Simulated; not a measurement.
# SrO (Fm-3m): V_Sr, q = −2

One charge state (−2) of a vacancy in SrO (Fm-3m), run in a cell of 24 host atoms with 1 Sr taken out.

Main program and level: unnamed code; plane-wave PAW DFT, r2SCAN; relaxation and single points of a defect supercell at fixed charge in a uniform background.

## Step 1: Set-up

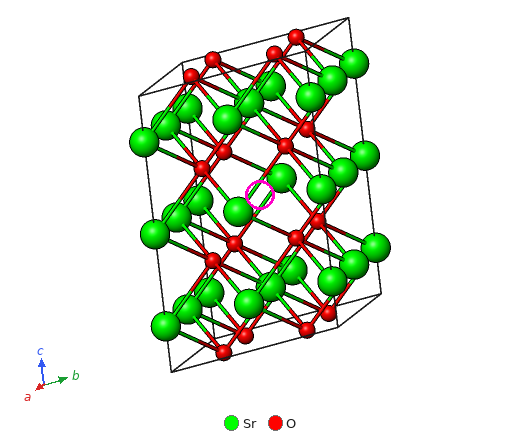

Start, viewed slightly off an axis; strontium green, oxygen red. A ring marks the centre wherever it is empty. Some periodic images of atoms are drawn too.

The cell holds 23 atoms: 11 Sr and 12 O. Cell: a = 7.298 Å, b = 7.298 Å, c = 10.947 Å, α = 60.0°, β = 60.0°, γ = 60.0°. It derives from SrO (space group Fm-3m). Nearest the centre at fractional (0.750, 0.250, 0.500): O23 at 2.58 Å, O4 at 2.58 Å, O10 at 2.58 Å, O6 at 2.58 Å, O17 at 2.58 Å, O21 at 2.58 Å, Sr5 at 3.65 Å, Sr3 at 3.65 Å. The cell carries charge −2.

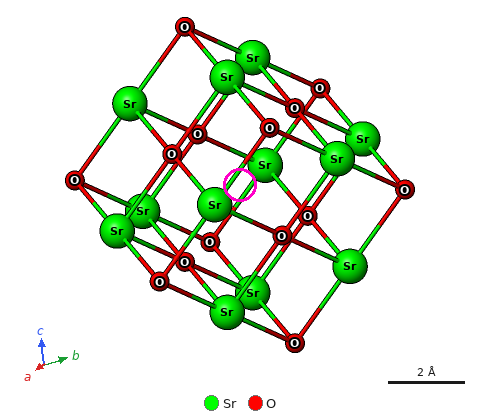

The atoms within 5 Å of the centre. A ring marks the centre wherever it is empty.

As a file:

```xyz
23
Lattice="0.0000 5.1603 5.1603 5.1603 0.0000 5.1603 7.7404 7.7404 0.0000" Properties=species:S:1:pos:R:3 pbc="T T T"
Sr    2.5801    2.5801    2.5801
O     0.0000    0.0000    0.0000
Sr    5.1603    5.1603    2.5801
O     2.5801    2.5801    0.0000
Sr    7.7404    7.7404    2.5801
O     5.1603    5.1603    0.0000
Sr    5.1603    2.5801    5.1603
O     2.5801    0.0000    2.5801
Sr    7.7404    5.1603    5.1603
O     5.1603    2.5801    2.5801
Sr   10.3205    7.7404    5.1603
O     7.7404    5.1603    2.5801
Sr    2.5801    5.1603    5.1603
O     0.0000    2.5801    2.5801
O     2.5801    5.1603    2.5801
Sr    7.7404   10.3205    5.1603
O     5.1603    7.7404    2.5801
Sr    5.1603    5.1603    7.7404
O     2.5801    2.5801    5.1603
Sr    7.7404    7.7404    7.7404
O     5.1603    5.1603    5.1603
Sr   10.3205   10.3205    7.7404
O     7.7404    7.7404    5.1603
```

Screening for the image-charge correction: ε∞ = 3.86, ε0 = 21.43, computed on the host (DFPT, PBEsol, on the r2SCAN cell), and a cell off the functional's own equilibrium shifts the ionic part.

The cell's shortest repeat is 7.3 Å.

## Step 2: Geometry, r2SCAN

Each atom starts 0.05 Å or so off its site in a random direction: a symmetric start keeps its symmetry, and would miss off-centre moves and Jahn–Teller distortions. Forces are taken at one point at (¼, ¼, ¼). The cell holds 2 electrons more than the neutral one, with a uniform background that keeps it neutral on the whole.

File qm2.relax/input.yaml:

```yaml
crystal:
  lattice:
    - [0.0, 2.58013597, 2.58013597]
    - [2.58013597, 0.0, 2.58013597]
    - [2.58013597, 2.58013597, 0.0]
  atoms:
    - { symbol: Sr, position: [0.5, 0.5, 0.5] }
    - { symbol: O, position: [0.0, 0.0, 0.0] }
  supercell: [2, 2, 3]
  defects: [{ vacancy: 14 }]
total_charge: -2
basis:
  ecutwfc: 500
  xc_grid: 2
hamiltonian:
  xc: r2scan
  pseudopotentials: { kind: paw, paw: { folder: soft_1 } }
kpoints:
  mp_grid: { grid: [1, 1, 1], shift: [0.25, 0.25, 0.25] }
scf:
  occupations: { method: fixed }
  max_iter: 100
output:
  forces: true
  charged_corrections: { epsilon: 3.86, static_epsilon: 21.43 }
relax:
  f_tol: 0.02
  max_steps: 80
  random_displacement: { amplitude: 0.05, seed: 3373 }
checkpoint:
  write: "../qm2.relax.run"
  compress: false
  write_wavefunctions: true
  write_every: 100000
```

On the command line:

```bash
$ dft run input.yaml --threads 4 --pin off --max-ram 7536MiB --backend cpu --events-out ev --progress --plain --runs-dir out
```

Numbers of over 12 decimals in the logs are rounded to 6 here.

What it wrote:

```text
[... repeated set-up lines and file paths are left out, and long positions are rounded to six places ...]
Engine: dft, aarch64-unknown-linux-gnu
Pseudopotentials: kind: paw
Pseudopotential: Sr, paw, valence charge 10, recommended cutoff 500 eV (meta_gga), soft_1/Sr.paw
Pseudopotential: O, paw, valence charge 6, recommended cutoff 500 eV (meta_gga), soft_1/O.paw
Functional definition: r2SCAN
  parameter k0 = 0.174
  parameter k1 = 0.065
  parameter a1 = 4.9479
  exchange = r2scan_x(k0 = k0, k1 = k1, a1 = a1)
  correlation = r2scan_c
Crystal: 23 atoms, lattice volume = 412.229 Å³
Basis set: ecut = 500 eV, 10419 PW (Γ), exchange–correlation on 108×108×160 points (8 copies of the dense FFT grid, shifted against one another)
Bands: 115, of which v1, the nominal top of the filled ones, is band 92 counted from 1 (91 counted from 0)
Symmetry: 1 space group operations
k-points: 1
Non-local potential: Sr, projectors of the file, l = 0: 3, l = 1: 2, l = 2: 2
Non-local potential: O, projectors of the file, l = 0: 2, l = 1: 2, l = 2: 1
PAW form: soft (Blöchl's): semilocal exchange-correlation on the pseudo side does not see the compensation charge
PAW frozen core: Sr, regenerated for the run's functional (the file was generated under x = pbe(κ = 0.804, μ = 0.219515), c = pbe(β = 0.066725))
PAW frozen core: O, regenerated for the run's functional (the file was generated under x = pbe(κ = 0.804, μ = 0.219515), c = pbe(β = 0.066725))
PAW one-centre angular grid: Sr, 302 points (default); XC on 160 Gauss nodes
PAW one-centre angular grid: O, 302 points (default); XC on 160 Gauss nodes
Initial density: superposition of atomic densities (chi_scale 0.1, normalization cell, long waves kept (reshape's long-wave potential 0.30 eV rms))
Initial wavefunctions: pseudopotential atomic-orbital guess
Functional: x = r2scan, c = r2scan; τ floored in thin density (d = 2e-4 eV/Å³)
SCF iter   1: F=—  HF=-45948.104343 eV  |F-HF|=—  |Δ(HF+E_count)|=         —  Δρ=8.91e-2  dr2=2.74e1  dr2_τ=8.84e-1  ethr=3.10e-3  ⟨swp⟩=10.0  Hψ=435  notcnv=0  defer=20
preconditioner: auto → Resta (q_TF=auto, 2.385 Å⁻¹)  ε∞=3.3  [insulator: Δε(μ)=2.006 eV  Ē_g=15.509 eV  n_scr=88 (ndim 8)  ℏωp=23.3 eV  f_vac=0.005  ε∞_Penn≈3.3]
SCF iter   2: F=—  HF=-45946.500881 eV  |F-HF|=—  |Δ(HF+E_count)|=    1.60e0  Δρ=3.60e-2  dr2=6.45e0  dr2_τ=1.11e0  ethr=3.10e-3  ⟨swp⟩=4.0  Hψ=246  notcnv=0  defer=20
SCF iter   3: F=—  HF=-45945.873695 eV  |F-HF|=—  |Δ(HF+E_count)|=   6.27e-1  Δρ=1.56e-2  dr2=1.28e0  dr2_τ=3.77e-2  ethr=3.10e-3  ⟨swp⟩=2.0  Hψ=146  notcnv=0  defer=19
SCF iter   4: F=—  HF=-45946.331080 eV  |F-HF|=—  |Δ(HF+E_count)|=   4.57e-1  Δρ=7.26e-3  dr2=1.74e-1  dr2_τ=2.49e-2  ethr=6.96e-4  ⟨swp⟩=3.0  Hψ=183  notcnv=0  defer=20
SCF iter   5: F=—  HF=-45946.312775 eV  |F-HF|=—  |Δ(HF+E_count)|=   1.83e-2  Δρ=2.89e-3  dr2=3.82e-2  dr2_τ=3.34e-3  ethr=9.46e-5  ⟨swp⟩=3.0  Hψ=182  notcnv=0  defer=21
SCF iter   6: F=—  HF=-45946.310310 eV  |F-HF|=—  |Δ(HF+E_count)|=   2.46e-3  Δρ=6.99e-4  dr2=1.99e-3  dr2_τ=1.59e-4  ethr=2.08e-5  ⟨swp⟩=3.0  Hψ=145  notcnv=0  defer=21
SCF iter   7: F=—  HF=-45946.311855 eV  |F-HF|=—  |Δ(HF+E_count)|=   1.54e-3  Δρ=2.96e-4  dr2=3.54e-4  dr2_τ=3.04e-5  ethr=1.08e-6  ⟨swp⟩=2.0  Hψ=178  notcnv=0  defer=21
SCF iter   8: F=—  HF=-45946.311854 eV  |F-HF|=—  |Δ(HF+E_count)|=   9.64e-7  Δρ=1.81e-4  dr2=1.29e-4  dr2_τ=1.21e-5  ethr=1.92e-7  ⟨swp⟩=2.0  Hψ=179  notcnv=0  defer=21
SCF iter   9: F=-45946.311848 eV  HF=-45946.311848 eV  |F-HF|=2.60e-7  |Δ(HF+E_count)|=   5.90e-6  Δρ=3.57e-5  dr2=7.11e-6  dr2_τ=3.37e-7  ethr=5.43e-9  ⟨swp⟩=4.0  Hψ=475  notcnv=0
SCF 1 converged in 9 iterations: F = -45946.311848 eV  dr2 = 7.11e-6
  greatest PAW one-centre occupation: 0.989 electrons in one spin orbital (limit 2), on the Sr atom at site 10 (counted from 0), in its partial waves of l = 0
relax step   1: F+E_penalty+E_count = -45946.31184830 eV  Δ(F+E_penalty+E_count) = +0.000e0 eV  max|allowed force component| = 1.908e0 eV/Å  Δτ_max = 0.0000 Å  (9 SCF iters, dr2 threshold 1.00e-5 eV, accepted)
[... the SCF cycles and remarks between the steps are left out from here to the last step ...]
relax step   2: F+E_penalty+E_count = -45947.59782525 eV  Δ(F+E_penalty+E_count) = -1.286e0 eV  max|allowed force component| = 8.197e-1 eV/Å  Δτ_max = 0.1996 Å  (7 SCF iters, dr2 threshold 1.00e-4 eV, accepted)
relax step   3: F+E_penalty+E_count = -45947.84656933 eV  Δ(F+E_penalty+E_count) = -2.487e-1 eV  max|allowed force component| = 1.054e-1 eV/Å  Δτ_max = 0.1203 Å  (6 SCF iters, dr2 threshold 4.20e-5 eV, accepted)
relax step   4: F+E_penalty+E_count = -45947.85480429 eV  Δ(F+E_penalty+E_count) = -8.235e-3 eV  max|allowed force component| = 1.125e-2 eV/Å  Δτ_max = 0.0304 Å  (6 SCF iters, dr2 threshold 6.95e-7 eV, accepted)
iter 1 solved again at ethr=2.06e-10 eV; its pass at ethr=3.10e-3 eV (dr2=3.80e-7 eV) is discarded
SCF iter   1: F=—  HF=-45947.854804 eV  |F-HF|=—  |Δ(HF+E_count)|=         —  Δρ=1.08e-5  dr2=3.80e-7  dr2_τ=4.10e-8  ethr=2.06e-10  ⟨swp⟩=1.0  Hψ=281  notcnv=0  defer=20
SCF iter   2: F=-45947.854804 eV  HF=-45947.854804 eV  |F-HF|=1.20e-8  |Δ(HF+E_count)|=   1.56e-8  Δρ=4.66e-6  dr2=8.30e-8  dr2_τ=1.33e-8  ethr=5.43e-11  ⟨swp⟩=3.0  Hψ=481  notcnv=0
SCF 5 converged in 2 iterations: F = -45947.854804 eV  dr2 = 8.30e-8
relax step   5: F+E_penalty+E_count = -45947.85480444 eV  Δ(F+E_penalty+E_count) = -1.469e-7 eV  max|allowed force component| = 1.126e-2 eV/Å  Δτ_max = 0.0000 Å  (2 SCF iters, accepted)
NSCF: frozen V_eff on 1 k-points
the band table was solved once a step of the walk had ended and its energy, with any forces and stress, was formed, with the checks that follow a solve (735 applications of the Hamiltonian). They found nothing against the state; [...]
iter 1 solved again at ethr=4.53e-11 eV; its pass at ethr=3.10e-3 eV (dr2=8.34e-8 eV) is discarded
SCF iter   1: F=—  HF=-45947.854804 eV  |F-HF|=—  |Δ(HF+E_count)|=         —  Δρ=4.67e-6  dr2=8.33e-8  dr2_τ=1.34e-8  ethr=4.53e-11  ⟨swp⟩=1.0  Hψ=322  notcnv=0
SCF iter   2: F=-45947.854804 eV  HF=-45947.854804 eV  |F-HF|=1.14e-8  |Δ(HF+E_count)|=   1.72e-8  Δρ=2.49e-6  dr2=3.19e-8  dr2_τ=2.20e-9  ethr=4.53e-11  ⟨swp⟩=4.0  Hψ=328  notcnv=0
SCF 6 converged in 2 iterations: F = -45947.854804 eV  dr2 = 3.19e-8
NSCF: frozen V_eff on 1 k-points
the band table was solved once a step of the walk had ended and its energy, with any forces and stress, was formed, with the checks that follow a solve (523 applications of the Hamiltonian). They found nothing against the state; [...]
SCF converged after 2 iterations
Free energy (F): -45947.854804 eV
Harris-Foulkes:  -45947.854804 eV  (|F-HF|=1.14e-8)
Internal energy: -45947.854804 eV  (E = F + TS)
E sigma→0 (E₀):  -45947.854804 eV
Fermi energy:    6.832174 eV
--- Per-component energies (eV) ---
  E_band       = -938.723452
  E_kinetic    = 4656.181189
  E_local      = -11086.785703  (includes V_loc(G=0)·N_el)
  E_nonlocal   = 3184.100993
  E_hartree    = 3150.533424
  E_xc         = -2706.813678
  E_vxc        = -3161.248021  (∫ρ·V_xc dr)
  E_paw        = -31805.177870  (= ΣΔE_a)
  E_vpaw       = -1014.630020  (= ΣTr[D̂ρ^β])
  E_aug_tail   = 0.003145  (compensation charges beyond the density's cutoff)
  E_vtau       = 182.584208  (kinetic-family band-sum trace: ∫τ·v_τ [+ j·A + Jᵃ·Aᵃ] dr)
  E_ewald      = -11337.906613
  E_core_change = -1.989692  (= ΣΔE_core)
  E_smearing   = -0.000000  (= −TS)
  E_closure    = 0.000000  (closes the sum)
  E_deformation_potential = -34.544968  (in the stress; not in F)
  Σ components = -45947.854804   (vs F -45947.854804, Δ=0.00e0)
--- Forces (eV/Å), atoms counted from 1 ---
  atom   1  Sr    -0.00100105     0.00341341     0.00611542
  atom   2  O     -0.00032172     0.00140375    -0.00225830
  atom   3  Sr     0.00234723     0.00280312     0.00090474
  atom   4  O     -0.01122209    -0.00962529     0.00243266
  atom   5  Sr     0.00284057    -0.00100318    -0.00481197
  atom   6  O      0.00606788     0.00986365    -0.00339713
  atom   7  Sr     0.00654988     0.00246372     0.00060126
  atom   8  O      0.00233396    -0.00017775     0.00395822
  atom   9  Sr     0.00020375     0.00216140    -0.00038214
  atom  10  O     -0.00708737    -0.01024845     0.00601755
  atom  11  Sr    -0.00548443    -0.00357880    -0.00025247
  atom  12  O      0.00257006     0.00499193    -0.00256099
  atom  13  Sr     0.00177208     0.00379401    -0.00009381
  atom  14  O     -0.00150807    -0.00035749    -0.00388625
  atom  15  O     -0.00743272    -0.00680969    -0.00107795
  atom  16  Sr    -0.00155341    -0.00283871     0.00375685
  atom  17  O      0.00297676     0.00407031    -0.00684747
  atom  18  Sr     0.00292633     0.00049964     0.00416881
  atom  19  O      0.00088968    -0.00128349    -0.00150355
  atom  20  Sr     0.00390981    -0.00020343    -0.00010231
  atom  21  O     -0.00889599    -0.00967084     0.00518568
  atom  22  Sr     0.00051288     0.00325821    -0.00352190
  atom  23  O      0.00922073     0.00630563    -0.00359731
  max |Σ_I F_I| component: 1.15e-3 eV/Å
--- Charged-cell corrections in eV (Makov–Payne, q = -2.000 e, ε = 21.430) ---
  F (periodic)     = -45947.854804  (uncorrected; the corrections below are reported, never added to it)
  E_corr1          = +0.503285  (monopole, q²α_M/2εL)
  F Makov-Payne    = -45947.351519  (F + E_corr1; no measured alignment; for a localised charge, not one spread in a band: unchecked)
  no potential alignment in this run, which stands beside a crystal: run the host's input off dft write-host-input, and read the two finished runs by dft place-levels (neither reads a slab, a wire or a sheet, whose cell leaves a vacuum)
--- Band table (eV) ---
  k-point 0: bands = ["-27.0602", "-27.0120", "-27.0053", "-26.9929", [... 107 left out ...] "14.4884", "14.6104", "14.6359", "14.7686"]
--- Relaxed structure (5 steps of the walk, 5 accepted, 0 SCFs on fresh bases) ---
  F+E_penalty+E_count = -45947.85480444 eV   max|allowed force component| = 1.126e-2 eV/Å
  atoms:
    - { symbol: Sr, position: [0.237122, 0.247762, 0.176568] }
    - { symbol: O, position: [-0.010928, 0.010385, 0.000115] }
    - { symbol: Sr, position: [0.249194, 0.250156, 0.500085] }
    - { symbol: O, position: [0.019448, -0.018020, 0.319949] }
    - { symbol: Sr, position: [0.261312, 0.252600, 0.823608] }
    - { symbol: O, position: [0.017358, -0.019918, 0.680344] }
    - { symbol: Sr, position: [0.253242, 0.754106, 0.158916] }
    - { symbol: O, position: [-0.006475, 0.494377, 0.007941] }
    - { symbol: Sr, position: [0.249193, 0.750230, 0.500087] }
    - { symbol: O, position: [0.018091, 0.518924, 0.317961] }
    - { symbol: Sr, position: [0.245217, 0.746266, 0.841312] }
    - { symbol: O, position: [0.001780, 0.502809, 0.663284] }
    - { symbol: Sr, position: [0.749200, 0.250190, 0.173520] }
    - { symbol: O, position: [0.504982, 0.005912, -0.007558] }
    - { symbol: O, position: [0.496743, -0.002348, 0.337024] }
    - { symbol: Sr, position: [0.749181, 0.250132, 0.826769] }
    - { symbol: O, position: [0.480390, -0.018587, 0.682477] }
    - { symbol: Sr, position: [0.746823, 0.738131, 0.176536] }
    - { symbol: O, position: [0.509414, 0.490059, 0.000124] }
    - { symbol: Sr, position: [0.749316, 0.750028, 0.500078] }
    - { symbol: O, position: [0.480997, 0.520361, 0.319955] }
    - { symbol: Sr, position: [0.751604, 0.762231, 0.823592] }
    - { symbol: O, position: [0.479098, 0.518385, 0.680350] }
```

The job ended after 23 s (4 threads of Arm Neoverse V1, shared host; peak memory 0.78 GiB).

Relaxation path:

```
step  energy less that of the first step (eV)  largest force component (eV/Å)
   1                                   0.0000                          1.9076
   2                                  -1.2860                          0.8197
   3                                  -1.5347                          0.1054
   4                                  -1.5430                          0.0112
   5                                  -1.5430                          0.0113
```

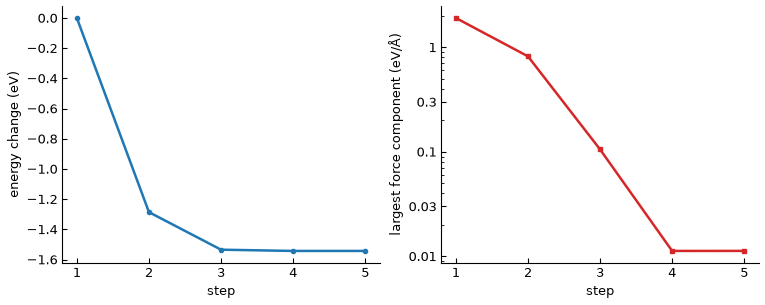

Energy and largest force along the relaxation.

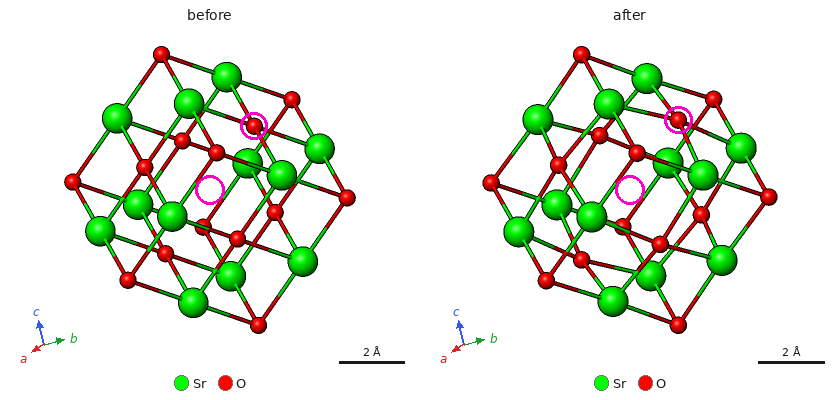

Before and after: the atoms that start within 5 Å of the centre. O23, which moves most, is ringed if it is among them. A ring with no atom in it marks the empty centre.

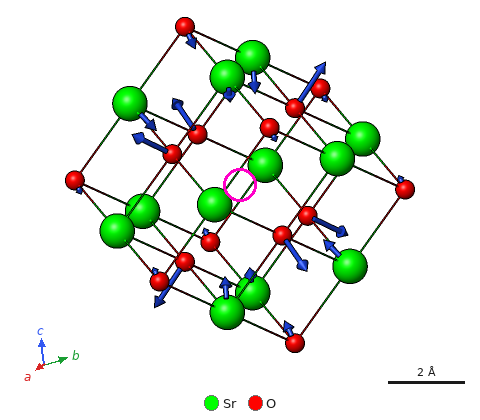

Displacements in the relaxation from the typed sites near the centre, exaggerated, the mean shift taken out; the longest in the cell stands for 0.20 Å. A ring marks the centre wherever it is empty.

The atoms that moved most (Å, from the sites as typed, ahead of the random displacement, the mean shift of all atoms taken out):

```
atom      dx      dy      dz  length
 O23   0.199   0.001  -0.010   0.199
 O21   0.000  -0.199   0.010   0.199
  O4  -0.199   0.000   0.010   0.199
  O6   0.001   0.198  -0.010   0.199
 O17   0.025   0.024  -0.194   0.197
 O10  -0.023  -0.023   0.194   0.197
 Sr5  -0.064  -0.014   0.075   0.099
Sr22  -0.014  -0.064   0.074   0.099
```

Final coordinates:

```xyz
23
Lattice="0.0000 5.1603 5.1603 5.1603 0.0000 5.1603 7.7404 7.7404 0.0000" Properties=species:S:1:pos:R:3 pbc="T T T"
Sr    2.6452    2.5903    2.5021
O     0.0545   -0.0555   -0.0028
Sr    5.1617    5.1568    2.5768
O     2.3835    2.5769    0.0074
Sr    7.6785    7.7235    2.6519
O     5.1634    5.3557   -0.0132
Sr    5.1215    2.5369    5.1982
O     2.6126    0.0281    2.5177
Sr    7.7423    5.1568    5.1573
O     5.1389    2.5545    2.7711
Sr   10.3630    7.7775    5.1163
O     7.7287    5.1433    2.6038
Sr    2.6342    5.2092    5.1571
O    -0.0280    2.5473    2.6364
O     2.5966    5.1720    2.5512
Sr    7.6903   10.2655    5.1567
O     5.1867    7.7616    2.3830
Sr    5.1754    5.2203    7.6628
O     2.5298    2.6297    5.1576
Sr    7.7412    7.7375    7.7370
O     5.1618    4.9587    5.1673
Sr   10.3083   10.2534    7.8118
O     7.9412    7.7385    5.1473
```

The largest force component ends at 0.0113 eV/Å, within the tolerance of 0.02 eV/Å. The energy fell by 1.54 eV, counted from the randomly displaced start.

Neighbours of the ideal centre at the end:

```
atom  distance (Å)
 O10         2.771
  O6         2.776
  O4         2.777
 O17         2.777
 O23         2.781
 O21         2.782
 Sr1         3.548
Sr22         3.551
Sr18         3.552
 Sr5         3.554
Sr16         3.575
Sr13         3.576
```

(Continued in part 2 of 2.)

[Logs are printed without paths, hosts, clocks, repeated set-up lines and the standing remarks that a program may print on its own settings, such as how far it seeks lower states.]

[Hosts, paths, dates, database ids (printed as entryN), source tags and the programs' standing remarks are cut or masked in the printed files.]

[A defect's name tells the site on which it was built; relaxed atoms can leave that site.]

[For some hosts the program warned that the k-mesh of the response run may be too coarse for force constants and the static dielectric constant; such warnings are not shown here.]
